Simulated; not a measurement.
# Au: field-gradient calculation

- system: Au (P6₃/mmc, 2 atoms in the cell)
- method: DFT, PBEsol, plane-wave PAW, default files, scalar-relativistic, frozen cores, no spin polarisation

It belongs to a series of runs on one base structure; here: functional PBEsol at the relaxed positions.

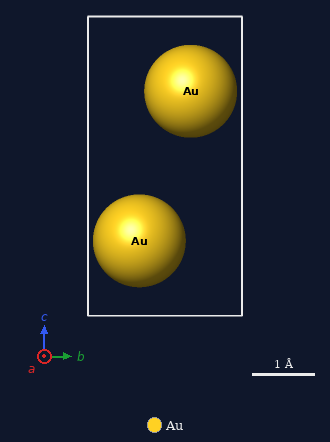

*The input geometry (spheres-only view of the cell of the calculation, along the a axis).*

### The input
```yaml
crystal:
  lattice:
    - [2.9, 0.0, 0.0]
    - [-1.45, 2.511473671, 0.0]
    - [0.0, 0.0, 4.88]
  atoms:
    - { symbol: Au, position: [0.3333333333, 0.6666666667, 0.75] }
    - { symbol: Au, position: [0.6666666667, 0.3333333333, 0.25] }
kpoints:
  mp_grid: { grid: [18, 18, 10] }
scf:
  occupations: { method: fermi_dirac, width: 0.05 }
hamiltonian:
  xc: pbesol
  pseudopotentials: { kind: paw, frozen_core: stored }
output:
  forces: true
  stress: true
  populations: true
  efg: { quadrupole_moments_barn: { Au: 0.547 } }
  write_density: true
  write_potential: true
  elf: true
  volumetric_format: npy
```

Run on 1 thread of Intel Xeon @ 2.50GHz (Skylake/Cascade Lake), 189 GiB of memory available, shared host.

Launch command:
```bash
dft run input.yaml --threads 1 --pin off --max-ram 3072MiB --backend cpu --events-out ev --progress --plain --runs-dir out
```

### What the program printed
```
Warning: [file] the record states the generating functional pbe (its physics header spells it `PBE`), which answers neither for hamiltonian.xc's functional nor for the pbesol family's, and the run keeps its frozen core as the file was made (hamiltonian.pseudopotentials.frozen_core says where one is remade) — results may be inconsistent (PPs are generated against a specific XC)
Au: output.efg is read without spin–orbit coupling, which moves field gradients at and beside such atoms by some per cent and up to a factor of two; PAW files take it under magnetization.noncollinear and magnetization.spin_orbit
Engine: dft, x86_64-unknown-linux-gnu
Pseudopotentials: kind: paw
Pseudopotential: Au, paw, valence charge 19, recommended cutoff 420 eV (normal), Au.paw
Functional definition: PBEsol
  exchange = pbesol_x
  correlation = pbesol_c
Crystal: 2 atoms, lattice volume = 35.542 Å³
Basis set: ecut = 420 eV, 701 PW (Γ), exchange–correlation on 40×40×72 points (8 copies of the dense FFT grid, shifted against one another)
Bands: 23, of which v1, the nominal top of the filled ones, is band 19 counted from 1 (18 counted from 0)
Symmetry: 24 space group operations
Space group: P63/mmc (ITA 194), of the structure as read, at distance tolerance 3.3e-5 Å
k-points: 222 of 3240
Non-local potential: Au, projectors of the file, l = 0: 3, l = 1: 2, l = 2: 2, l = 3: 1
PAW form: soft (Blöchl's): semilocal exchange-correlation on the pseudo side does not see the compensation charge
PAW frozen core: Au, as the file was generated: the input asks for it (`frozen_core: stored`)
PAW one-centre angular grid: Au, 590 points (default); XC on 64 Gauss nodes
Initial density: superposition of atomic densities (neutral atoms: chi_scale 0, normalization atom), corrected by the library's trained network
Initial wavefunctions: pseudopotential atomic-orbital guess
Functional: x = pbesol(κ = 0.804, μ = 0.12345679012345678), c = pbesol(β = 0.046)
SCF iter   1: F=—  HF=-26014.154058 eV  |F-HF|=—  |Δ(HF+E_count)|=         —  Δρ=7.33e-3  dr2=1.84e-2  ethr=1.77e-3  ⟨swp⟩=4.6  Hψ=19241  notcnv=0
preconditioner: auto → Kerker (q_TF=auto, 2.759 Å⁻¹)  [metal: Δε(μ)=0.012 eV  Ē_g=10.612 eV  σ=0.050 eV  W_gap=0.06  n_scr=10 (ndim 8)  ℏωp=29.2 eV  f_vac=0.000  D(μ)=1.01/eV (n_scr^D=2)]
SCF iter   2: F=—  HF=-26014.150278 eV  |F-HF|=—  |Δ(HF+E_count)|=   3.78e-3  Δρ=2.93e-3  dr2=2.72e-3  ethr=4.85e-5  ⟨swp⟩=2.2  Hψ=9380  notcnv=0
SCF iter   3: F=—  HF=-26014.149553 eV  |F-HF|=—  |Δ(HF+E_count)|=   7.25e-4  Δρ=7.03e-4  dr2=8.55e-5  ethr=7.15e-6  ⟨swp⟩=2.0  Hψ=7048  notcnv=0  defer=3
SCF iter   4: F=—  HF=-26014.149577 eV  |F-HF|=—  |Δ(HF+E_count)|=   2.41e-5  Δρ=1.17e-4  dr2=2.38e-6  ethr=2.25e-7  ⟨swp⟩=2.2  Hψ=8414  notcnv=0  defer=3
SCF iter   5: F=—  HF=-26014.149578 eV  |F-HF|=—  |Δ(HF+E_count)|=   5.57e-7  Δρ=2.58e-5  dr2=2.72e-7  ethr=6.27e-9  ⟨swp⟩=2.5  Hψ=9292  notcnv=0  defer=3
SCF iter   6: F=-26014.149578 eV  HF=-26014.149578 eV  |F-HF|=6.44e-10  |Δ(HF+E_count)|=   2.69e-8  Δρ=4.73e-6  dr2=7.93e-9  ethr=2.63e-10  ⟨swp⟩=7.4  Hψ=28568  notcnv=0
SCF 1 converged in 6 iterations: F = -26014.149578 eV  dr2 = 7.93e-9
  greatest PAW one-centre occupation: 1.001 electrons in one spin orbital (limit 2), on the Au atom at site 1 (counted from 0), in its partial waves of l = 0
```

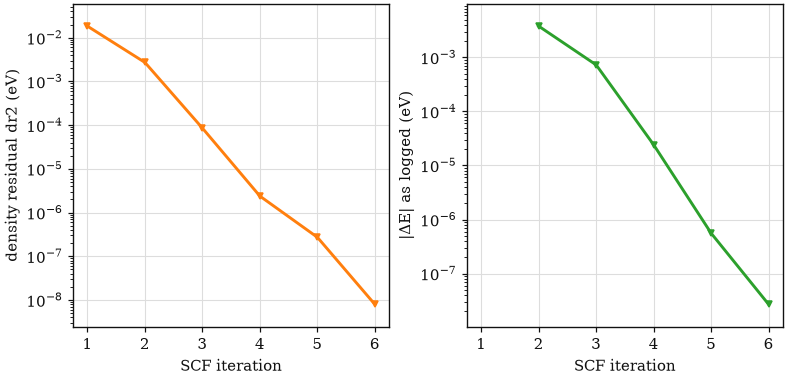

*Convergence of the self-consistent field: density residual dr2 and size of the energy change against the SCF iteration.*

The residual falls at every step.

```
SCF converged after 6 iterations
Free energy (F): -26014.149578 eV
Harris-Foulkes:  -26014.149578 eV  (|F-HF|=6.44e-10)
Internal energy: -26014.141911 eV  (E = F + TS)
E sigma→0 (E₀):  -26014.145744 eV
Entropy (-TS):   -0.007667 eV (-3.833 meV/atom)
Fermi energy:    19.271419 eV
--- Per-component energies (eV) ---
  E_band       = -457.036397
  E_kinetic    = 1207.554529
  E_local      = -3529.052209  (includes V_loc(G=0)·N_el)
  E_nonlocal   = 147.306135
  E_hartree    = 1496.150195
  E_xc         = -452.263062
  E_vxc        = -548.006877  (∫ρ·V_xc dr)
  E_paw        = -19131.318043  (= ΣΔE_a)
  E_vpaw       = -727.141988  (= ΣTr[D̂ρ^β])
  E_aug_tail   = 0.002827  (compensation charges beyond the density's cutoff)
  E_ewald      = -5752.522283
  E_smearing   = -0.007667  (= −TS)
  E_closure    = -0.000000  (closes the sum)
  Σ components = -26014.149578   (vs F -26014.149578, Δ=0.00e0)
--- Forces (eV/Å), atoms counted from 1 ---
  atom   1  Au     0.00000000     0.00000000    -0.00000000
  atom   2  Au    -0.00000000    -0.00000000     0.00000000
  max |Σ_I F_I| component: 1.85e-17 eV/Å
--- Stress (GPa, compression-positive) ---
       -6.387546       0.000000      -0.000000
        0.000000      -6.387546      -0.000000
       -0.000000      -0.000000      -6.317732
  P = ⅓ Tr σ = -6.3643 GPa (-63.643 kbar)
--- PAW observables at the nuclei: V_zz in 10²¹ V/m², potentials from the cell's mean, atoms counted from 1 ---
  atom   1  Au V_zz =    +1.359130   η = 0.0000   by run symmetry: allowed   C_q = +17.9764 MHz
            electrostatic potential = -16461.794926 V   contact ρ = none
  atom   2  Au V_zz =    +1.359130   η = 0.0000   by run symmetry: allowed   C_q = +17.9764 MHz
            electrostatic potential = -16461.794926 V   contact ρ = none
--- Band table (eV; the first three rows and the last of 222) ---
  k-point 0: bands = ["-86.0174", "-86.0094", "-37.4968", "-37.3575", "-37.3575", "-37.3340", "-37.3340", "-37.3294", "9.8175", "12.2510", "14.6740", "14.9519", "14.9519", "15.2418", "15.2418", "15.9157", "15.9157", "17.1904", "17.1904", "18.2663", "21.7640", "33.8222", "34.8509"]
  k-point 1: bands = ["-86.0172", "-86.0096", "-37.4928", "-37.3570", "-37.3570", "-37.3345", "-37.3345", "-37.3336", "9.8973", "12.2450", "14.6556", "14.9336", "14.9336", "15.2188", "15.2188", "15.9741", "15.9741", "17.1784", "17.1784", "17.7146", "22.4731", "33.6011", "35.0089"]
  k-point 2: bands = ["-86.0166", "-86.0102", "-37.4810", "-37.3553", "-37.3553", "-37.3456", "-37.3362", "-37.3362", "10.1314", "12.2126", "14.6083", "14.8971", "14.8971", "15.1567", "15.1567", "16.1269", "16.1269", "16.6950", "17.1376", "17.1376", "23.9739", "33.1790", "35.0279"]
  k-point 221: bands = ["-86.0051", "-86.0051", "-37.4811", "-37.4811", "-37.4576", "-37.4576", "-37.3692", "-37.3692", "13.6617", "13.6617", "14.2598", "14.2598", "14.9118", "14.9118", "15.7610", "15.7610", "17.2377", "17.2377", "23.3806", "23.3806", "23.8102", "23.8102", "25.6664"]
--- Löwdin populations: 2 sites ---
  site symbol       q [e]
     0     Au     18.8407
     1     Au     18.8407
  spilling = 0.008386 (of n_electrons = 38.000000)
```

### File populations.tsv
```
# site	symbol	l	j	q
# orbitals = lowdin
# n_electrons = 38.000000
# spilling = 0.008386
0	Au	0_5S	-	1.995226
0	Au	0_6S	-	1.100120
0	Au	1_5P	-	5.998713
0	Au	2_5D	-	9.746601
1	Au	0_5S	-	1.995226
1	Au	0_6S	-	1.100120
1	Au	1_5P	-	5.998713
1	Au	2_5D	-	9.746601
```

### File rho_z.tsv
```
# z_ang	rho[e/angstrom^3]
# format = dft-planar-average/11
# lattice	2.900000000	0.000000000	0.000000000
# lattice	-1.450000000	2.511473671	0.000000000
# lattice	0.000000000	0.000000000	4.880000000
# sites	2
# site	79	0.000000000	1.674315781	3.660000000
# site	79	1.450000000	0.837157890	1.220000000
0.000000	2.167535e-1
0.135556	2.359847e-1
0.271111	2.957054e-1
0.406667	4.317680e-1
0.542222	6.910390e-1
0.677778	1.064036e0
0.813333	1.497774e0
0.948889	1.913844e0
1.084444	2.218263e0
1.220000	2.331053e0
1.355556	2.218263e0
1.491111	1.913844e0
1.626667	1.497774e0
1.762222	1.064036e0
1.897778	6.910390e-1
2.033333	4.317680e-1
2.168889	2.957054e-1
2.304444	2.359847e-1
2.440000	2.167535e-1
2.575556	2.359847e-1
2.711111	2.957054e-1
2.846667	4.317680e-1
2.982222	6.910390e-1
3.117778	1.064036e0
3.253333	1.497774e0
3.388889	1.913844e0
3.524444	2.218263e0
3.660000	2.331053e0
3.795556	2.218263e0
3.931111	1.913844e0
4.066667	1.497774e0
4.202222	1.064036e0
4.337778	6.910390e-1
4.473333	4.317680e-1
4.608889	2.957054e-1
4.744444	2.359847e-1
```

### File v_z.tsv
```
# z_ang	v_es[eV]	v_tot[eV]
# format = dft-planar-average/11
# xc	pbesol
# density_cutoff_ev	1680
# datasets	Au=:simpson_from_first_knot:soft
# lattice	2.900000000	0.000000000	0.000000000
# lattice	-1.450000000	2.511473671	0.000000000
# lattice	0.000000000	0.000000000	4.880000000
# sites	2
# site	79	0.000000000	1.674315781	3.660000000
# site	79	1.450000000	0.837157890	1.220000000
0.000000	2.054830e1	1.082969e1
0.135556	2.018130e1	1.028885e1
0.271111	1.888129e1	8.469109e0
0.406667	1.636331e1	5.119988e0
0.542222	1.295098e1	6.601590e-1
0.677778	9.425026e0	-3.988241e0
0.813333	6.426450e0	-8.024975e0
0.948889	4.259408e0	-1.101074e1
1.084444	2.982153e0	-1.280307e1
1.220000	2.564264e0	-1.339528e1
1.355556	2.982153e0	-1.280307e1
1.491111	4.259408e0	-1.101074e1
1.626667	6.426450e0	-8.024975e0
1.762222	9.425026e0	-3.988241e0
1.897778	1.295098e1	6.601590e-1
2.033333	1.636331e1	5.119988e0
2.168889	1.888129e1	8.469109e0
2.304444	2.018130e1	1.028885e1
2.440000	2.054830e1	1.082969e1
2.575556	2.018130e1	1.028885e1
2.711111	1.888129e1	8.469109e0
2.846667	1.636331e1	5.119988e0
2.982222	1.295098e1	6.601590e-1
3.117778	9.425026e0	-3.988241e0
3.253333	6.426450e0	-8.024975e0
3.388889	4.259408e0	-1.101074e1
3.524444	2.982153e0	-1.280307e1
3.660000	2.564264e0	-1.339528e1
3.795556	2.982153e0	-1.280307e1
3.931111	4.259408e0	-1.101074e1
4.066667	6.426450e0	-8.024975e0
4.202222	9.425026e0	-3.988241e0
4.337778	1.295098e1	6.601590e-1
4.473333	1.636331e1	5.119988e0
4.608889	1.888129e1	8.469109e0
4.744444	2.018130e1	1.028885e1
```

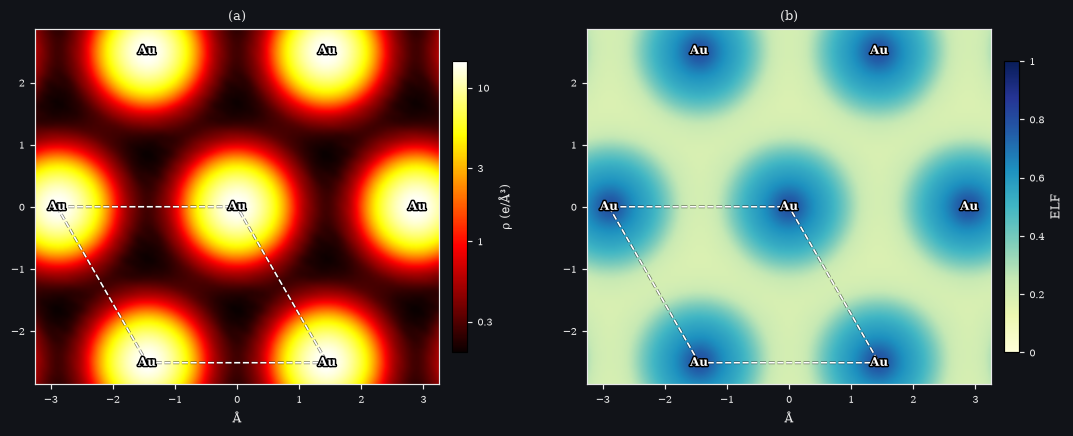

*(a) valence pseudo-density; (b) electron localisation function on the (001) plane of the conventional cell.*

Atoms in the plane: Au. Au–Au (2.90 Å): the density is about 0.27 e/Å³ at the midpoint; the ELF is about 0.20 at the midpoint (no localised pair between them). Away from the nuclei the density in this plane falls to 0.19 e/Å³ at its lowest. The strong features right at Au lie inside the PAW spheres (semicore, d or f shells) and say nothing about bonding. The fields are those of the smooth PAW valence density.

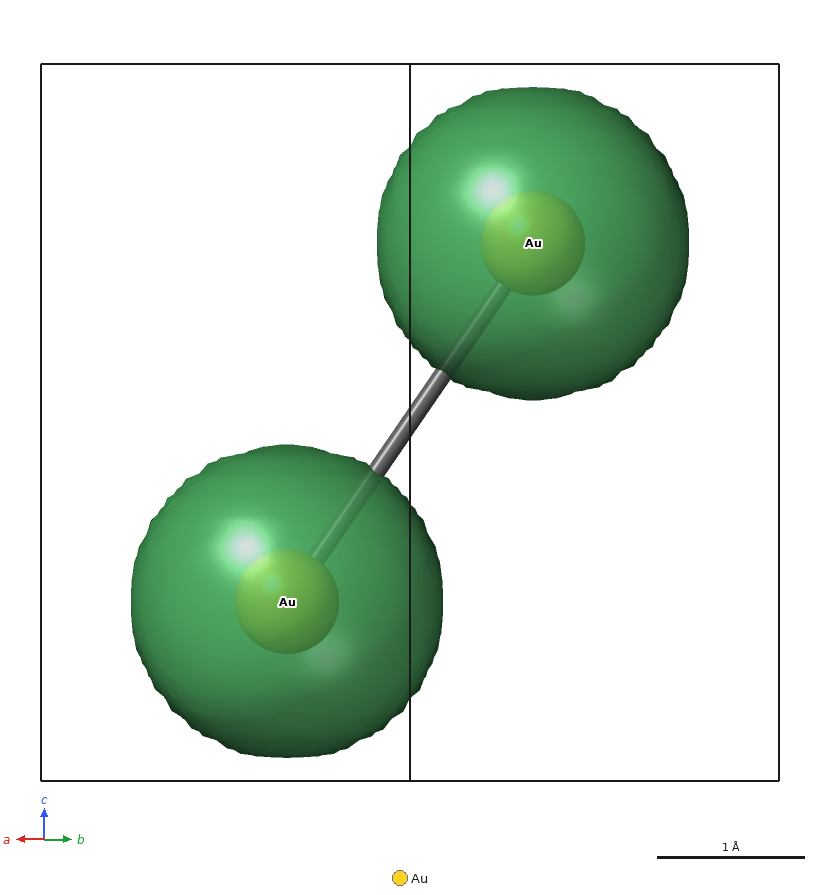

*Isosurface of the valence charge density (pseudo) at 0.6 e/Å³ (green), seen along [110]. Sticks mark near contacts. The outline is the cell set on symmetry axes.*

At this value the density breaks into separate islands; it holds about 80 % of the electrons treated as valence (semicore included). It is pinched off along the Au–Au (2.90 Å) and Au–Au (2.96 Å) contacts. On the grid the lowest density along these lines, outside the cores, is 0.28 e/Å³ (Au–Au, 2.90 Å) and 0.25 e/Å³ (Au–Au, 2.96 Å).

### Summary

- outcome: converged
- space group (tolerance 0.01 Å): P6₃/mmc (194)
- electrons treated: 38
- free energy: −26014.1496 eV
- Fermi energy: 19.271 eV
- pressure: −6.36 GPa
- field gradient V_zz (10²¹ V/m²): Au 1.36, Au 1.36
- largest force (length of the vector), held atoms and coordinates included: under 0.001 eV/Å
- wall time: 28 s
- peak memory: 0.43 GiB

### Remarks

The program warns: the field gradients leave out spin–orbit coupling; the PAW datasets were made with another functional. Spin–orbit coupling is left out, which matters for Au. The cell is under a tension of 6.4 GPa at this level, so it is not at its equilibrium volume.
